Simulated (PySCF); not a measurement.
## Energy and gradient calculation of CH$_{3}$F$_{2}$InO

- system: CH$_{3}$F$_{2}$InO, SMILES C[O][In]([F])[F]
- method: PBE/STO-3G, RKS (PySCF 2.14.0)

The geometry comes from this level: PBE0-D4/def2-TZVP. Figures and captions count atoms from 1; the log counts them from 0 in places.

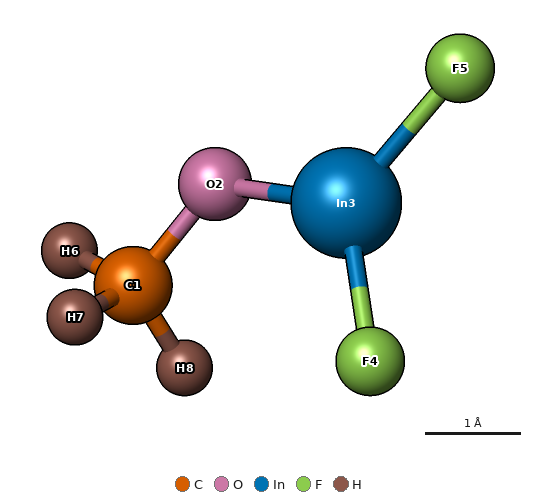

The structure (ball-and-stick view, seen at a tilt; atoms are numbered from 1 in the order of the input). Sticks mark near contacts.

## The input (run.py)
```python
from pyscf import gto, dft

mol = gto.M(
    atom='''
C     -0.370900    -0.710900     1.103600
O      0.381300     0.418500     0.704400
In     0.524700     0.940200    -1.172900
F     -0.354700    -0.064400    -2.575300
F      1.533100     2.465400    -1.771400
H     -0.291200    -0.781900     2.191900
H      0.009800    -1.643900     0.673800
H     -1.432100    -0.622900     0.845900
''',
    max_memory=1860,
    spin=0,
    basis='sto-3g',
    verbose=4,
)

mf = dft.RKS(mol)
mf.xc = 'pbe'
mf.conv_tol = 1e-10
mf.grids.level = 5
mf.kernel()
if not mf.converged:
    mf = mf.newton().run(mf.mo_coeff, mf.mo_occ)

energy = mf.e_tot
print(f'total energy: {energy:.8f} hartree')
grad = mf.nuc_grad_method().kernel()
mf.analyze()
```

Hardware: 1 thread of Intel Xeon @ 2.50GHz (Skylake/Cascade Lake), 189 GiB of memory available, shared host.

Launch command:
```bash
OMP_NUM_THREADS=1 python run.py
```

## Log
```
PySCF version 2.14.0

[INPUT] num. atoms = 8
[INPUT] num. electrons = 84
[INPUT] charge = 0
[INPUT] spin (= nelec alpha-beta = 2S) = 0
[INPUT] symmetry False subgroup None
[INPUT] Mole.unit = angstrom
[INPUT] Symbol           X                Y                Z      unit          X                Y                Z       unit  Magmom
[INPUT]  1 C     -0.370900000000  -0.710900000000   1.103600000000 AA   -0.700899419601  -1.343406301953   2.085501751070 Bohr   0.0
[INPUT]  2 O      0.381300000000   0.418500000000   0.704400000000 AA    0.720552571297   0.790850383130   1.331123082144 Bohr   0.0
[INPUT]  3 In     0.524700000000   0.940200000000  -1.172900000000 AA    0.991539297559   1.776720502316  -2.216459771502 Bohr   0.0
[INPUT]  4 F     -0.354700000000  -0.064400000000  -2.575300000000 AA   -0.670285856383  -0.121698362422  -4.866611688592 Bohr   0.0
[INPUT]  5 F      1.533100000000   2.465400000000  -1.771400000000 AA    2.897139121571   4.658930787503  -3.347460857055 Bohr   0.0
[INPUT]  6 H     -0.291200000000  -0.781900000000   2.191900000000 AA   -0.550288247473  -1.477576856797   4.142090692434 Bohr   0.0
[INPUT]  7 H      0.009800000000  -1.643900000000   0.673800000000 AA    0.018519316021  -3.106520776173   1.273297462732 Bohr   0.0
[INPUT]  8 H     -1.432100000000  -0.622900000000   0.845900000000 AA   -2.706276782990  -1.177110402992   1.598519328770 Bohr   0.0

nuclear repulsion = 512.892907800714
number of shells = 26
number of NR pGTOs = 150
number of NR cGTOs = 50
basis = sto-3g
ecp = {}

******** <class 'pyscf.dft.rks.RKS'> ********
method = RKS
initial guess = minao
damping factor = 0
level_shift factor = 0
DIIS = <class 'pyscf.scf.diis.CDIIS'>
diis_start_cycle = 1
diis_space = 8
diis_damp = 0
SCF conv_tol = 1e-10
SCF conv_tol_grad = None
SCF max_cycles = 50
direct_scf = True
direct_scf_tol = 1e-13
XC library pyscf.dft.libxc version 7.0.0
    S. Lehtola, C. Steigemann, M. J.T. Oliveira, and M. A.L. Marques.,  SoftwareX 7, 1–5 (2018)
XC functionals = pbe
    J. P. Perdew, K. Burke, and M. Ernzerhof.,  Phys. Rev. Lett. 77, 3865 (1996)
    J. P. Perdew, K. Burke, and M. Ernzerhof.,  Phys. Rev. Lett. 78, 1396 (1997)
    J. P. Perdew, K. Burke, and M. Ernzerhof.,  Phys. Rev. Lett. 77, 3865 (1996)
    J. P. Perdew, K. Burke, and M. Ernzerhof.,  Phys. Rev. Lett. 78, 1396 (1997)
radial grids:
    Treutler-Ahlrichs [JCP 102, 346 (1995); DOI:10.1063/1.469408] (M4) radial grids

becke partition: Becke, JCP 88, 2547 (1988); DOI:10.1063/1.454033
pruning grids: <function nwchem_prune>
grids dens level: 5
symmetrized grids: False
atomic radii adjust function: <function treutler_atomic_radii_adjust>
small_rho_cutoff = 0
Set gradient conv threshold to 1e-05
Initial guess from minao.
tot grids = 291664
init E= -5979.767516654
  HOMO = -0.551526939577364  LUMO = -0.441994439967255  gap/eV = 2.98053
cycle= 1 E= -5994.17000572695  delta_E= -14.4  |g|= 0.646  |ddm|=  3.6
  HOMO = 0.0942409243495589  LUMO = 0.170975889969302  gap/eV = 2.08806
cycle= 2 E= -5993.66077459098  delta_E= 0.509  |g|= 1.43  |ddm|=  3.1
  HOMO = 0.0063729799637422  LUMO = 0.112973105658422  gap/eV = 2.90074
cycle= 3 E= -5994.29377325069  delta_E= -0.633  |g|= 0.405  |ddm|= 2.29
  HOMO = -0.0463383967622053  LUMO = 0.0888055250754976  gap/eV = 3.67745
cycle= 4 E= -5994.33508432097  delta_E= -0.0413  |g|= 0.261  |ddm|= 1.16
  HOMO = -0.0583887626931375  LUMO = 0.0756308664359477  gap/eV = 3.64686
cycle= 5 E= -5994.36452580403  delta_E= -0.0294  |g|= 0.0638  |ddm|= 0.548
  HOMO = -0.0582305458654178  LUMO = 0.0766508507619126  gap/eV = 3.67031
cycle= 6 E= -5994.36543112165  delta_E= -0.000905  |g|= 0.0458  |ddm|= 0.14
  HOMO = -0.0582788282324517  LUMO = 0.076463334048865  gap/eV = 3.66652
cycle= 7 E= -5994.36619860133  delta_E= -0.000767  |g|= 0.0182  |ddm|= 0.0899
  HOMO = -0.0586530307596464  LUMO = 0.0765299341986764  gap/eV = 3.67852
cycle= 8 E= -5994.36633040094  delta_E= -0.000132  |g|= 0.00527  |ddm|= 0.0243
  HOMO = -0.0589205259449999  LUMO = 0.0764409351174918  gap/eV = 3.68337
cycle= 9 E= -5994.36634168497  delta_E= -1.13e-05  |g|= 0.000808  |ddm|= 0.00774
  HOMO = -0.0589237254532598  LUMO = 0.0764303229574156  gap/eV = 3.68317
cycle= 10 E= -5994.36634196003  delta_E= -2.75e-07  |g|= 6.53e-05  |ddm|= 0.0016
  HOMO = -0.0589218405182059  LUMO = 0.0764350027857809  gap/eV = 3.68325
cycle= 11 E= -5994.3663419622  delta_E= -2.18e-09  |g|= 1.75e-05  |ddm|= 0.000182
  HOMO = -0.0589227850361512  LUMO = 0.0764344223991316  gap/eV = 3.68326
cycle= 12 E= -5994.36634196234  delta_E= -1.4e-10  |g|= 1.04e-06  |ddm|= 3.06e-05
  HOMO = -0.0589228720473724  LUMO = 0.076434375388497  gap/eV = 3.68326
cycle= 13 E= -5994.36634196235  delta_E= -5.46e-12  |g|= 8.12e-08  |ddm|= 1.86e-06
  HOMO = -0.0589228732497529  LUMO = 0.0764343745980433  gap/eV = 3.68326
```

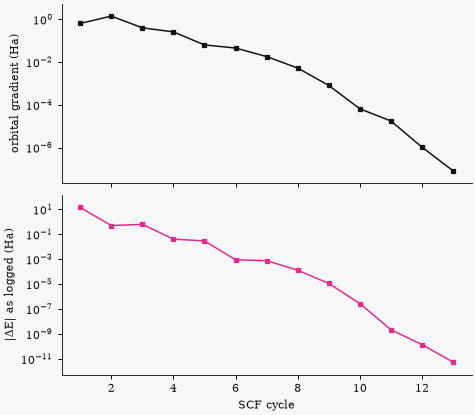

Convergence of the self-consistent field: orbital gradient and size of the energy change against the SCF cycle. The residual comes down, with one marked jump up, by a factor of about 2, at step 2.

```
Extra cycle  E= -5994.36634196234  delta_E= 9.09e-12  |g|= 2.74e-07  |ddm|= 6.17e-07
converged SCF energy = -5994.36634196234
total energy: -5994.36634196 hartree

******** <class 'pyscf.grad.rks.Gradients'> for <class 'pyscf.dft.rks.RKS'> ********
unit = Eh/Bohr
grid_response = False
--------------- RKS gradients ---------------
         x                y                z
0 C     0.0042608941     0.0046598133     0.0075618865
1 O    -0.0283773269    -0.0452124796     0.0301784593
2 In     0.0018281214     0.0033598115    -0.0043302664
3 F    -0.0084246217    -0.0099638858    -0.0118092793
4 F     0.0111695425     0.0168256091    -0.0070845120
5 H     0.0013682320     0.0053005961    -0.0200278777
6 H    -0.0020725895     0.0204730943     0.0041280590
7 H     0.0203850899     0.0045368765     0.0014142688
----------------------------------------------
**** SCF Summaries ****
Total Energy =                       -5994.366341962338993
Nuclear Repulsion Energy =             512.892907800713601
One-electron Energy =                -9326.009756059427673
Two-electron Energy =                 2818.750506296374624
Two-electron Coulomb Energy =         3010.829673440722217
DFT Exchange-Correlation Energy =     -192.079167144347650
HOMO-LUMO gap [eV] =                     3.683258321791198
**** MO energy ****
MO #1   energy= -973.978398326218  occ= 2
MO #2   energy= -140.686277062349  occ= 2
MO #3   energy= -133.721126011364  occ= 2
MO #4   energy= -133.718848689478  occ= 2
MO #5   energy= -133.71828012639   occ= 2
MO #6   energy= -25.2663347128818  occ= 2
MO #7   energy= -23.8520482174061  occ= 2
MO #8   energy= -23.8384588649077  occ= 2
MO #9   energy= -22.7011620144299  occ= 2
MO #10  energy= -22.6921929469267  occ= 2
MO #11  energy= -22.6916444942751  occ= 2
MO #12  energy= -18.4456662398873  occ= 2
MO #13  energy= -15.1653753034481  occ= 2
MO #14  energy= -15.1620558385961  occ= 2
MO #15  energy= -15.1619993522459  occ= 2
MO #16  energy= -15.156099977124   occ= 2
MO #17  energy= -15.1560636780359  occ= 2
MO #18  energy= -9.74487533070056  occ= 2
MO #19  energy= -3.37586831584221  occ= 2
MO #20  energy= -2.35797167003456  occ= 2
MO #21  energy= -2.34775688440852  occ= 2
MO #22  energy= -2.34615658656133  occ= 2
MO #23  energy= -0.888546311891275 occ= 2
MO #24  energy= -0.877648092725139 occ= 2
MO #25  energy= -0.81445195121174  occ= 2
MO #26  energy= -0.549827755798134 occ= 2
MO #27  energy= -0.351419096184954 occ= 2
MO #28  energy= -0.340300508805887 occ= 2
MO #29  energy= -0.301675869626944 occ= 2
MO #30  energy= -0.220286298981099 occ= 2
MO #31  energy= -0.208962612408932 occ= 2
MO #32  energy= -0.178657042247771 occ= 2
MO #33  energy= -0.172565398825394 occ= 2
MO #34  energy= -0.171149029161833 occ= 2
MO #35  energy= -0.164657094602458 occ= 2
MO #36  energy= -0.135937336716429 occ= 2
MO #37  energy= -0.132936642451102 occ= 2
MO #38  energy= -0.105811570668287 occ= 2
MO #39  energy= -0.0850389373833392 occ= 2
MO #40  energy= -0.0729294414665235 occ= 2
MO #41  energy= -0.0680687543571387 occ= 2
MO #42  energy= -0.0589228732497529 occ= 2
MO #43  energy= 0.0764343745980433 occ= 0
MO #44  energy= 0.0928179262501075 occ= 0
MO #45  energy= 0.2532388445121    occ= 0
MO #46  energy= 0.274856054369967  occ= 0
MO #47  energy= 0.371500982042829  occ= 0
MO #48  energy= 0.410781933470023  occ= 0
MO #49  energy= 0.415066747573296  occ= 0
MO #50  energy= 0.442665804406739  occ= 0
 ** Mulliken pop on meta-lowdin orthogonal AOs  **
 ** Mulliken pop  **
pop of  0 C 1s            1.99955
pop of  0 C 2s            1.04430
pop of  0 C 2px           1.01831
pop of  0 C 2py           0.95148
pop of  0 C 2pz           1.06424
pop of  1 O 1s            1.99987
pop of  1 O 2s            1.73266
pop of  1 O 2px           1.60341
pop of  1 O 2py           1.40277
pop of  1 O 2pz           1.44100
pop of  2 In 1s           2.00000
pop of  2 In 2s           1.99998
pop of  2 In 3s           1.99984
pop of  2 In 4s           1.99904
pop of  2 In 5s           1.04516
pop of  2 In 2px          2.00000
pop of  2 In 2py          2.00000
pop of  2 In 2pz          2.00000
pop of  2 In 3px          1.99996
pop of  2 In 3py          1.99995
pop of  2 In 3pz          1.99994
pop of  2 In 4px          1.99823
pop of  2 In 4py          1.99847
pop of  2 In 4pz          1.99878
pop of  2 In 5px          0.57624
pop of  2 In 5py          0.57547
pop of  2 In 5pz          0.58233
pop of  2 In 3dxy         1.99995
pop of  2 In 3dyz         1.99998
pop of  2 In 3dz^2        1.99995
pop of  2 In 3dxz         1.99999
pop of  2 In 3dx2-y2      1.99999
pop of  2 In 4dxy         1.93923
pop of  2 In 4dyz         1.97249
pop of  2 In 4dz^2        1.94332
pop of  2 In 4dxz         1.98939
pop of  2 In 4dx2-y2      1.99099
pop of  3 F 1s            1.99996
pop of  3 F 2s            1.91756
pop of  3 F 2px           1.75505
pop of  3 F 2py           1.76723
pop of  3 F 2pz           1.68846
pop of  4 F 1s            1.99996
pop of  4 F 2s            1.91452
pop of  4 F 2px           1.72930
pop of  4 F 2py           1.60341
pop of  4 F 2pz           1.86985
pop of  5 H 1s            0.95707
pop of  6 H 1s            0.96569
pop of  7 H 1s            0.96570
 ** Mulliken atomic charges  **
charge of    0C =     -0.07788
charge of    1O =     -0.17971
charge of    2In =      0.39133
charge of    3F =     -0.12826
charge of    4F =     -0.11703
charge of    5H =      0.04293
charge of    6H =      0.03431
charge of    7H =      0.03430
Dipole moment(X, Y, Z, Debye): -0.28351, -0.41552,  0.09849
```

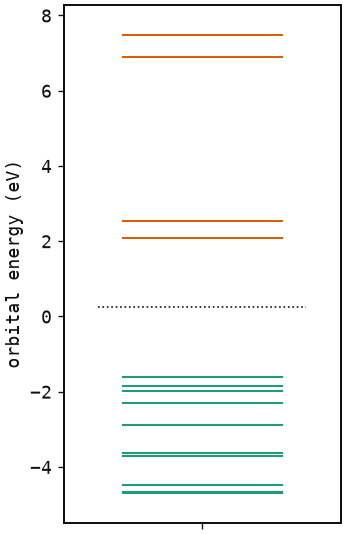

Orbital energies near the frontier; the dotted line parts filled from empty levels, and levels within 0.02 eV of each other stand side by side. Highest filled −1.60 eV, lowest empty 2.08 eV, 3.68 eV apart.

## Summary

```csv
quantity,value
outcome,converged
total energy,−5994.366342 hartree
basis functions,50
largest force,3.153 eV/Å
HOMO,−1.60 eV
LUMO,2.08 eV
dipole moment,0.51 D
wall time,74 s (CPU time 45 s; the host was busy)
peak memory,0.52 GiB
```

## Remarks

Also noted for this run: no relativistic term for heavy atoms.
